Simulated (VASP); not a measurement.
# Gap of GaSe, level by level, part 5 of 6

Aim: the band gap of GaSe at many levels of theory on one cell, with the cost of each. LASPH is on for some levels and off for others; the table marks which. The start is a cell from a database of measured crystal structures.

VASP 6.6.1, plane waves and PAW; the level of theory is named at each step.

So far, least gap on mesh and path (eV): step 2 (bands, level LDA, k 4×4×1) 0.981; step 4 (bands, level PBE, k 4×4×1) 1.19; step 5 (bands, level TB-mBJ, k 4×4×1) 1.88; step 6 (bands, level BLYP, k 4×4×1) 1.16; step 8 (bands, level HSE06, k 4×4×1) 1.94.

The database entry behind the starting cell differs from later determinations by our own check (a about 0.4 % short), so it need not match the best structure at ambient conditions.

## (9) Dielectric constant for the exchange share

This step: PBE; plane waves and PAW (Ga_d, Se) (VASP 6.6.1).

The share of exact exchange of the next level is the inverse of the dielectric constant, which this PBE response run supplies.

Contents of INCAR:

```
SYSTEM = GaSe
PREC = Accurate
ENCUT = 400
EDIFF = 1E-08
NELM = 100
ISMEAR = 0
SIGMA = 0.01
LREAL = .FALSE.
ALGO = Normal
GGA = PE
NBANDS = 47
LORBIT = 11
LWAVE = .FALSE.
LCHARG = .FALSE.
KPAR = 8
LEPSILON = .TRUE.
```

Contents of POSCAR:

```
GaSe
1.0
    3.7420000000      0.0000000000      0.0000000000
   -1.8710000000      3.2406670610      0.0000000000
    0.0000000000      0.0000000000     15.9190000000
Ga Se
4 4
Direct
    0.3333333333      0.6666666667      0.1770000000
    0.6666666667      0.3333333333      0.6770000000
    0.3333333333      0.6666666667      0.3230000000
    0.6666666667      0.3333333333      0.8230000000
    0.3333333333      0.6666666667      0.6000000000
    0.6666666667      0.3333333333      0.1000000000
    0.3333333333      0.6666666667      0.9000000000
    0.6666666667      0.3333333333      0.4000000000
```

Contents of KPOINTS:

```
Automatic mesh
0
Gamma
13 13 3
0 0 0
```

The projector-augmented-wave data sets are Ga_d and Se (PBE family, release 64).

Command:

```
$ mpirun -np 8 vasp_std
```

The program printed:

```text
[banner, memory and clock lines left out]
running    8 mpi-ranks, on    1 nodes
 distrk:  each k-point on    1 cores,    8 groups
 distr:  one band on    1 cores,    1 groups

 POSCAR found type information on POSCAR GaSe
 POSCAR found :  2 types and       8 ions
 [... a notice as in an earlier step ...]

 LDA part: xc-table for (Slater+PW92), standard interpolation
 POSCAR, INCAR and KPOINTS ok, starting setup
 FFT: planning ... GRIDC
 FFT: planning ... GRID_SOFT
 FFT: planning ... GRID
 WAVECAR not read
 entering main loop
       N       E                     dE             d eps       ncg     rms          rms(c)
DAV:   1     0.667173073506E+03    0.66717E+03   -0.30001E+04  4237   0.194E+03
DAV:   2     0.816299797358E+02   -0.58554E+03   -0.56377E+03  4259   0.551E+02
DAV:   3    -0.236119533267E+02   -0.10524E+03   -0.10135E+03  4702   0.163E+02
DAV:   4    -0.303322834363E+02   -0.67203E+01   -0.66663E+01  4851   0.444E+01
DAV:   5    -0.305390967814E+02   -0.20681E+00   -0.20657E+00  4645   0.766E+00    0.755E+00
DAV:   6    -0.300966213922E+02    0.44248E+00   -0.70826E-01  5634   0.122E+01    0.455E+00
DAV:   7    -0.300272556368E+02    0.69366E-01   -0.63788E-01  4370   0.376E+00    0.736E-01
DAV:   8    -0.300308100830E+02   -0.35544E-02   -0.90269E-02  4546   0.275E+00    0.425E-01
DAV:   9    -0.300323041505E+02   -0.14941E-02   -0.12239E-02  4710   0.927E-01    0.153E-01
DAV:  10    -0.300322940746E+02    0.10076E-04   -0.21541E-03  4861   0.305E-01    0.673E-02
DAV:  11    -0.300325056279E+02   -0.21155E-03   -0.54402E-04  4662   0.111E-01    0.261E-02
DAV:  12    -0.300325349814E+02   -0.29354E-04   -0.67133E-05  4707   0.640E-02    0.237E-02
DAV:  13    -0.300325398561E+02   -0.48747E-05   -0.20533E-05  5015   0.252E-02    0.405E-03
DAV:  14    -0.300325391504E+02    0.70569E-06   -0.45504E-06  4875   0.215E-02    0.266E-03
DAV:  15    -0.300325393522E+02   -0.20177E-06   -0.72487E-07  5191   0.517E-03    0.933E-04
DAV:  16    -0.300325394582E+02   -0.10600E-06   -0.23767E-07  4543   0.292E-03    0.387E-04
DAV:  17    -0.300325394222E+02    0.35943E-07   -0.24891E-08  3837   0.105E-03    0.157E-04
DAV:  18    -0.300325394217E+02    0.57844E-09   -0.46259E-09  2808   0.559E-04
   1 F= -.30032539E+02 E0= -.30032539E+02  d E =-.223033E-27
 Linear response reoptimize wavefunctions to high precision
DAV:   1    -0.300325394250E+02   -0.33742E-08   -0.13771E-09  2759   0.323E-04
DAV:   2    -0.300325394250E+02    0.32742E-10   -0.33909E-10  2793   0.136E-04
 Linear response G [H, r] |phi>, progress :
  Direction:   1
       N       E                     dE             d eps       ncg     rms
RMM:   1    -0.159561821117E+03   -0.15956E+03    0.11808E+03  4425   0.303E+02
RMM:   2    -0.186728878574E+03   -0.27167E+02   -0.48481E+02  7467   0.648E+01
RMM:   3    -0.197362529089E+03   -0.10634E+02   -0.63761E+01  7802   0.198E+01
RMM:   4    -0.197992984230E+03   -0.63046E+00   -0.42837E+00  7872   0.556E+00
RMM:   5    -0.198010569277E+03   -0.17585E-01   -0.55950E-01  8033   0.157E+00
RMM:   6    -0.198021193590E+03   -0.10624E-01   -0.10152E-01  8355   0.602E-01
RMM:   7    -0.198021969510E+03   -0.77592E-03   -0.18783E-02  8918   0.213E-01
RMM:   8    -0.198022261768E+03   -0.29226E-03   -0.40941E-03  9602   0.941E-02
RMM:   9    -0.198022308146E+03   -0.46378E-04   -0.12496E-03 10269   0.451E-02
RMM:  10    -0.198022314701E+03   -0.65549E-05   -0.45698E-04 10530   0.273E-02
RMM:  11    -0.198022321730E+03   -0.70292E-05   -0.34978E-04 10821   0.201E-02
RMM:  12    -0.198022315727E+03    0.60032E-05   -0.23472E-04 10851   0.175E-02
RMM:  13    -0.198022331818E+03   -0.16091E-04   -0.38051E-04 10814   0.164E-02
RMM:  14    -0.198022313314E+03    0.18504E-04   -0.19192E-04 10817   0.159E-02
RMM:  15    -0.198022331447E+03   -0.18133E-04   -0.37592E-04 10825   0.157E-02
RMM:  16    -0.198022311268E+03    0.20179E-04   -0.16651E-04 10896   0.157E-02
 Linear response G [H, r] |phi>, progress :
  Direction:   2
       N       E                     dE             d eps       ncg     rms
RMM:   1    -0.161619335866E+03   -0.16162E+03    0.10163E+03  4550   0.301E+02
RMM:   2    -0.209950753751E+03   -0.48331E+02   -0.43636E+02  7550   0.637E+01
RMM:   3    -0.224299043298E+03   -0.14348E+02   -0.64593E+01  7758   0.190E+01
RMM:   4    -0.225209573327E+03   -0.91053E+00   -0.56888E+00  7874   0.571E+00
RMM:   5    -0.225217263582E+03   -0.76903E-02   -0.81168E-01  7990   0.168E+00
RMM:   6    -0.225235966199E+03   -0.18703E-01   -0.15386E-01  8352   0.656E-01
RMM:   7    -0.225236295606E+03   -0.32941E-03   -0.27822E-02  8884   0.233E-01
RMM:   8    -0.225236755514E+03   -0.45991E-03   -0.53990E-03  9542   0.106E-01
RMM:   9    -0.225236824946E+03   -0.69432E-04   -0.15633E-03 10070   0.485E-02
RMM:  10    -0.225236806486E+03    0.18460E-04   -0.34184E-04 10376   0.293E-02
RMM:  11    -0.225236804039E+03    0.24470E-05   -0.12494E-04 10566   0.205E-02
RMM:  12    -0.225236796920E+03    0.71190E-05   -0.89641E-06 10696   0.176E-02
RMM:  13    -0.225236805089E+03   -0.81692E-05   -0.81562E-05 10688   0.163E-02
RMM:  14    -0.225236807562E+03   -0.24727E-05   -0.10296E-04 10674   0.158E-02
RMM:  15    -0.225236795246E+03    0.12315E-04    0.21852E-05 10669   0.157E-02
RMM:  16    -0.225236792200E+03    0.30465E-05    0.60614E-05 10668   0.156E-02
 Linear response G [H, r] |phi>, progress :
  Direction:   3
       N       E                     dE             d eps       ncg     rms
RMM:   1    -0.178261710532E+03   -0.17826E+03    0.87650E+02  4784   0.319E+02
RMM:   2    -0.204434377196E+03   -0.26173E+02   -0.57375E+02  6880   0.678E+01
RMM:   3    -0.214756244966E+03   -0.10322E+02   -0.59510E+01  7708   0.186E+01
RMM:   4    -0.215253922901E+03   -0.49768E+00   -0.29456E+00  7517   0.487E+00
RMM:   5    -0.215283887399E+03   -0.29964E-01   -0.33715E-01  8185   0.146E+00
RMM:   6    -0.215288947811E+03   -0.50604E-02   -0.44333E-02  8090   0.439E-01
RMM:   7    -0.215289421590E+03   -0.47378E-03   -0.66681E-03  8937   0.163E-01
RMM:   8    -0.215289538652E+03   -0.11706E-03   -0.33739E-04 10001   0.689E-02
RMM:   9    -0.215289580293E+03   -0.41641E-04    0.78156E-04 10468   0.352E-02
RMM:  10    -0.215289484811E+03    0.95482E-04    0.21054E-03 10736   0.238E-02
RMM:  11    -0.215289648909E+03   -0.16410E-03    0.43450E-04 10677   0.197E-02
RMM:  12    -0.215289696459E+03   -0.47550E-04   -0.29049E-05 10748   0.182E-02
RMM:  13    -0.215289628567E+03    0.67892E-04    0.75780E-04 10685   0.179E-02
RMM:  14    -0.215289670507E+03   -0.41940E-04    0.45223E-04 10756   0.178E-02
RMM:  15    -0.215289692996E+03   -0.22489E-04    0.18458E-04 10843   0.177E-02
[...]
Direction:   2
       N       E                     dE             d eps       ncg     rms          rms(c)
RMM:   1    -0.707342172734E+00   -0.70734E+00    0.20674E+01  4369   0.114E+01
RMM:   2    -0.476296837062E+01   -0.40556E+01   -0.15488E+00  7569   0.289E+00
RMM:   3    -0.483045372049E+01   -0.67485E-01   -0.27959E-01  7851   0.739E-01
RMM:   4    -0.483736029743E+01   -0.69066E-02   -0.19441E-02  8012   0.194E-01
RMM:   5    -0.483785299305E+01   -0.49270E-03   -0.12967E-03  7928   0.573E-02
RMM:   6    -0.483790732437E+01   -0.54331E-04   -0.16353E-04  8023   0.203E-02
RMM:   7    -0.483791240982E+01   -0.50854E-05   -0.22756E-05  8028   0.781E-03
RMM:   8    -0.483791367906E+01   -0.12692E-05   -0.74364E-06  8067   0.332E-03
RMM:   9    -0.483791359325E+01    0.85802E-07   -0.80347E-08  8067   0.150E-03
RMM:  10    -0.483791388860E+01   -0.29535E-06   -0.22234E-06  8058   0.841E-04
RMM:  11    -0.483791368345E+01    0.20515E-06    0.66949E-08  7967   0.577E-04
RMM:  12    -0.483791384657E+01   -0.16312E-06   -0.15684E-06  7456   0.494E-04
RMM:  13    -0.483791369260E+01    0.15396E-06    0.38023E-08  6975   0.464E-04
RMM:  14    -0.483791384106E+01   -0.14845E-06   -0.15584E-06  6971   0.458E-04
RMM:  15    -0.483791368308E+01    0.15797E-06    0.75901E-08  6987   0.455E-04
 change of polarisation eV/A/(eV/A) component  2 :    -2.780     9.676    -0.099
 dielectric tensor                  component  2 :    -2.606    10.070    -0.093
 Linear response to external field (no local field effect), progress :
  Direction:   3
       N       E                     dE             d eps       ncg     rms          rms(c)
RMM:   1    -0.707526816577E+00   -0.70753E+00    0.16433E+01  4458   0.108E+01
RMM:   2    -0.411637468231E+01   -0.34088E+01   -0.22306E+00  7496   0.277E+00
RMM:   3    -0.418299103556E+01   -0.66616E-01   -0.18811E-01  7875   0.676E-01
RMM:   4    -0.418665651085E+01   -0.36655E-02   -0.14465E-02  7934   0.197E-01
RMM:   5    -0.418716087233E+01   -0.50436E-03   -0.27682E-03  7933   0.666E-02
RMM:   6    -0.418725173428E+01   -0.90862E-04   -0.40157E-04  8001   0.254E-02
RMM:   7    -0.418727222352E+01   -0.20489E-04   -0.92525E-05  8029   0.992E-03
RMM:   8    -0.418727514394E+01   -0.29204E-05   -0.11664E-05  8068   0.398E-03
RMM:   9    -0.418727554097E+01   -0.39703E-06   -0.22896E-06  8028   0.175E-03
RMM:  10    -0.418727567659E+01   -0.13562E-06   -0.70992E-07  7767   0.865E-04
RMM:  11    -0.418727565313E+01    0.23458E-07    0.14847E-07  7516   0.541E-04
RMM:  12    -0.418727567216E+01   -0.19027E-07   -0.12475E-07  6937   0.429E-04
RMM:  13    -0.418727565299E+01    0.19166E-07    0.13074E-07  6615   0.395E-04
RMM:  14    -0.418727567271E+01   -0.19717E-07   -0.12915E-07  6547   0.385E-04
RMM:  15    -0.418727565532E+01    0.17390E-07    0.10805E-07  6575   0.383E-04
RMM:  16    -0.418727567533E+01   -0.20011E-07   -0.34141E-07  6612   0.382E-04
 change of polarisation eV/A/(eV/A) component  3 :    -0.051    -0.099     8.375
 dielectric tensor                  component  3 :    -0.048    -0.093     8.850
 Linear response to external field, progress :
  Direction:   1
       N       E                     dE             d eps       ncg     rms          rms(c)
RMM:   1    -0.701179909123E+00   -0.70118E+00    0.17533E+01 10246   0.109E+01
RMM:   2    -0.419945963035E+01   -0.34983E+01   -0.14300E+00 17626   0.278E+00    0.322E+00
RMM:   3    -0.405936097404E+01    0.14010E+00   -0.31553E-01 17289   0.163E+00    0.179E+00
RMM:   4    -0.423336152511E+01   -0.17400E+00   -0.29283E-01 17315   0.185E+00    0.331E-01
RMM:   5    -0.427500633712E+01   -0.41645E-01   -0.25537E-02 17354   0.542E-01    0.134E-01
RMM:   6    -0.429404176949E+01   -0.19035E-01   -0.36643E-03 17613   0.212E-01    0.356E-02
RMM:   7    -0.429578991591E+01   -0.17481E-02   -0.38486E-04 17323   0.662E-02    0.113E-02
RMM:   8    -0.429884673670E+01   -0.30568E-02   -0.81991E-05 18170   0.260E-02    0.267E-03
RMM:   9    -0.429850182051E+01    0.34492E-03   -0.26332E-05 17956   0.797E-03    0.124E-03
RMM:  10    -0.429853018220E+01   -0.28362E-04   -0.10175E-05 17967   0.324E-03    0.522E-04
RMM:  11    -0.429846588582E+01    0.64296E-04   -0.33956E-06 18575   0.127E-03    0.159E-04
RMM:  12    -0.429847236072E+01   -0.64749E-05   -0.17324E-06 18734   0.623E-04    0.399E-05
RMM:  13    -0.429847294763E+01   -0.58691E-06   -0.10256E-06 17643   0.433E-04    0.168E-05
RMM:  14    -0.429847200136E+01    0.94627E-06   -0.60508E-07 15243   0.371E-04    0.429E-06
 change of polarisation eV/A/(eV/A) component  1 :     7.870    -1.122    -0.010
 dielectric tensor                  component  1 :     8.377    -1.051    -0.010
 Linear response to external field, progress :
  Direction:   2
       N       E                     dE             d eps       ncg     rms          rms(c)
RMM:   1    -0.688507826333E+00   -0.68851E+00    0.17660E+01 10283   0.107E+01
RMM:   2    -0.419953497130E+01   -0.35110E+01   -0.14099E+00 17684   0.276E+00    0.322E+00
RMM:   3    -0.405909009838E+01    0.14044E+00   -0.31998E-01 17268   0.163E+00    0.179E+00
RMM:   4    -0.423388666667E+01   -0.17480E+00   -0.29624E-01 17382   0.185E+00    0.332E-01
RMM:   5    -0.427203496724E+01   -0.38148E-01   -0.24502E-02 16525   0.541E-01    0.126E-01
RMM:   6    -0.429403444976E+01   -0.21999E-01   -0.34002E-03 17798   0.221E-01    0.363E-02
RMM:   7    -0.429564075310E+01   -0.16063E-02   -0.38189E-04 16936   0.695E-02    0.118E-02
RMM:   8    -0.429878548397E+01   -0.31447E-02   -0.10312E-04 17292   0.290E-02    0.236E-03
RMM:   9    -0.429851007205E+01    0.27541E-03   -0.30389E-05 17897   0.100E-02    0.142E-03
RMM:  10    -0.429852357606E+01   -0.13504E-04   -0.12681E-05 17777   0.400E-03    0.601E-04
RMM:  11    -0.429848974536E+01    0.33831E-04   -0.41174E-06 17748   0.165E-03    0.184E-04
RMM:  12    -0.429848590141E+01    0.38439E-05   -0.22341E-06 19101   0.776E-04    0.740E-05
RMM:  13    -0.429848857997E+01   -0.26786E-05   -0.40526E-07 18138   0.462E-04    0.194E-05
RMM:  14    -0.429848740887E+01    0.11711E-05   -0.66155E-07 16101   0.376E-04    0.671E-06
 change of polarisation eV/A/(eV/A) component  2 :    -1.115     7.870    -0.069
 dielectric tensor                  component  2 :    -1.045     8.377    -0.065
 Linear response to external field, progress :
  Direction:   3
       N       E                     dE             d eps       ncg     rms          rms(c)
RMM:   1    -0.707526816577E+00   -0.70753E+00    0.16433E+01  4458   0.108E+01
RMM:   2    -0.411677892787E+01   -0.34093E+01   -0.22346E+00  7497   0.277E+00    0.392E+00
RMM:   3    -0.320046071285E+01    0.91632E+00   -0.10961E+00  7464   0.247E+00    0.145E+00
RMM:   4    -0.316764321907E+01    0.32817E-01   -0.53504E-01  7097   0.167E+00    0.769E-01
RMM:   5    -0.322620525467E+01   -0.58562E-01   -0.66930E-02  7819   0.806E-01    0.199E-01
RMM:   6    -0.324999147195E+01   -0.23786E-01   -0.30466E-02  7057   0.349E-01    0.134E-01
RMM:   7    -0.325672264772E+01   -0.67312E-02   -0.63739E-03  6749   0.191E-01    0.610E-02
RMM:   8    -0.326463207830E+01   -0.79094E-02    0.14036E-04  7245   0.949E-02    0.204E-02
RMM:   9    -0.326470468958E+01   -0.72611E-04   -0.22719E-04  7541   0.350E-02    0.379E-03
RMM:  10    -0.326492219221E+01   -0.21750E-03   -0.17189E-04  7133   0.113E-02    0.112E-03
RMM:  11    -0.326492081241E+01    0.13798E-05    0.35868E-05  7285   0.476E-03    0.765E-04
RMM:  12    -0.326497414175E+01   -0.53329E-04   -0.20137E-05  7552   0.244E-03    0.353E-04
RMM:  13    -0.326496049863E+01    0.13643E-04    0.30950E-05  7535   0.135E-03    0.589E-05
RMM:  14    -0.326496759933E+01   -0.71007E-05    0.10362E-05  7819   0.665E-04    0.262E-05
RMM:  15    -0.326496584413E+01    0.17552E-05    0.28835E-05  7415   0.458E-04    0.169E-05
RMM:  16    -0.326496879131E+01   -0.29472E-05    0.10541E-05  6525   0.365E-04    0.114E-05
RMM:  17    -0.326496572539E+01    0.30659E-05    0.39819E-05  6296   0.342E-04    0.740E-06
 change of polarisation eV/A/(eV/A) component  3 :    -0.044    -0.091     6.011
 dielectric tensor                  component  3 :    -0.041    -0.085     6.634
 Born effective charges drift removed
```

Elapsed: 9 min, on 8 MPI ranks of Intel Xeon Platinum 8488C (Sapphire Rapids), shared host; peak memory 10 GiB.

From OUTCAR (step 9):

```text
   k-points           NKPTS =     42   k-points in BZ     NKDIM =     42   number of bands    NBANDS=     47

   NELECT =      76.0000    total number of electrons

  Total        2.3652801      2.3652801      5.8484888      0.0000000      0.0000000      0.0000000
  in kB       19.6308534     19.6308534     48.5400554      0.0000000      0.0000000      0.0000000
  external PRESSURE =      29.2672540 kB  Pullay stress =       0.0000000 kB

 POSITION                                       TOTAL-FORCE (eV/Angst)
 -----------------------------------------------------------------------------------
     -0.00000      2.16044      2.81766         0.000000     -0.000000     -1.233525
      1.87100      1.08022     10.77716        -0.000000      0.000000     -1.233525
     -0.00000      2.16044      5.14184         0.000000     -0.000000      1.233525
      1.87100      1.08022     13.10134        -0.000000      0.000000      1.233525
     -0.00000      2.16044      9.55140        -0.000000     -0.000000      0.229108
      1.87100      1.08022      1.59190        -0.000000      0.000000      0.229108
     -0.00000      2.16044     14.32710         0.000000      0.000000     -0.229108
      1.87100      1.08022      6.36760        -0.000000      0.000000     -0.229108
 -----------------------------------------------------------------------------------
    total drift:                                0.000000     -0.000000      0.000000

 MACROSCOPIC STATIC DIELECTRIC TENSOR (including local field effects in DFT)
 ------------------------------------------------------
           8.377112    -0.000000     0.000000
           0.000000     8.377112    -0.000000
           0.000000    -0.000000     6.634116
 ------------------------------------------------------

 PIEZOELECTRIC TENSOR (including local field effects)  for field in x, y, z        (C/m^2)
          XX          YY          ZZ          XY          YZ          ZX
  --------------------------------------------------------------------------------
  x     0.00000     0.00000     0.00000     0.00000     0.00000     0.00000
  y     0.00000     0.00000     0.00000     0.00000     0.00000     0.00000
  z     0.00000     0.00000     0.00000     0.00000     0.00000     0.00000

 BORN EFFECTIVE CHARGES (including local field effects) (in |e|, cummulative output)
 ---------------------------------------------------------------------------------
 ion    1
    1     2.17837     0.00000     0.00000
    2     0.00000     2.17837     0.00000
    3    -0.00000    -0.00000     0.87190
 ion    2
    1     2.17837     0.00000     0.00000
    2     0.00000     2.17837     0.00000
    3    -0.00000     0.00000     0.87190
 ion    3
    1     2.17837     0.00000     0.00000
    2     0.00000     2.17837    -0.00000
    3     0.00000     0.00000     0.87190
 ion    4
    1     2.17837     0.00000     0.00000
    2     0.00000     2.17837     0.00000
    3     0.00000    -0.00000     0.87190
 ion    5
    1    -2.17837     0.00000     0.00000
    2     0.00000    -2.17837    -0.00000
    3    -0.00000     0.00000    -0.87190
 ion    6
    1    -2.17837     0.00000     0.00000
    2     0.00000    -2.17837     0.00000
    3     0.00000     0.00000    -0.87190
[...]
2     0.00000    -2.17837     0.00000
    3    -0.00000     0.00000    -0.87190

[... 7 parts as in an earlier step ...]

[... 3 further parts left out ...]
```

Energies printed during the response cycles are not total energies of the cell. At this level the cell is under a pressure of 2.9 GPa, so at these settings it is away from equilibrium.

This step gave:

| Quantity | Value |
| --- | --- |
| bands | 47 |
| irreducible k-points | 42 |
| Fermi energy | 3.485 eV |
| pressure | 2.927 GPa |
| conduction bottom at k | 0, 0, 0 |
| gap on the k-mesh | 1.193 eV |
| least direct gap on the k-mesh | 1.193 eV |

Electronic dielectric tensor with local fields:

```
8.38 0.00 0.00
0.00 8.38 0.00
0.00 0.00 6.63
```

Born effective charge (e), principal values of the symmetric part by kind of site:

```
atom  atoms with these values    low  middle   high   mean
 Ga1                        4   0.87    2.18   2.18   1.74
 Se5                        4  -2.18   -2.18  -0.87  -1.74
```

In full for Ga1:

```
2.18 0.00 0.00
0.00 2.18 0.00
0.00 0.00 0.87
```

Force by atom:

```
atom  x (eV/Å)  y (eV/Å)  z (eV/Å)  size
 Ga1      0.00      0.00     -1.23  1.23
 Ga2      0.00      0.00     -1.23  1.23
 Ga3      0.00      0.00      1.23  1.23
 Ga4      0.00      0.00      1.23  1.23
 Se5      0.00      0.00      0.23  0.23
 Se6      0.00      0.00      0.23  0.23
 Se7      0.00      0.00     -0.23  0.23
 Se8      0.00      0.00     -0.23  0.23
```

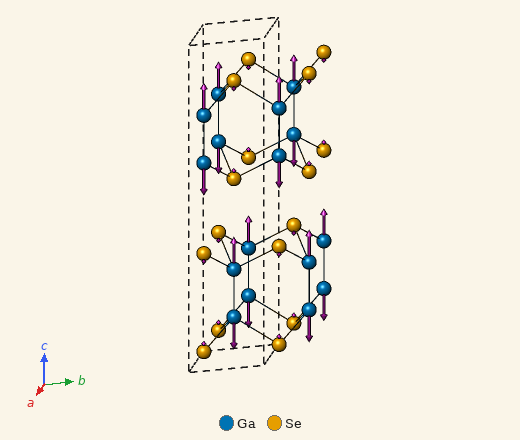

Force as arrows, the longest 1.23 eV/Å. 2×2×1 cells are drawn.

The Born charges sum to zero; the printed set may have that rule imposed, so this is no test. The Born charge of Se depends strongly on direction, from -2.18 to -0.87 e, beside a nominal -2.

(Continued in part 6 of 6.)

[Lines on the potential files, build, host, timing and source positions are cut from VASP's logs without a mark.]

[Logs are printed without paths, hosts, clocks, repeated set-up lines and the standing remarks that a program may print on its own settings, such as how far it seeks lower states.]

[Hosts, paths, dates, database ids (printed as entryN), source tags and the programs' standing remarks are cut or masked in the printed files.]

[A measured line is paired with the nearest computed mode of its activity, which favours agreement.]

[In band tables of VASP the shares of atoms and orbitals are scaled to a sum of 1 inside the atoms' spheres.]
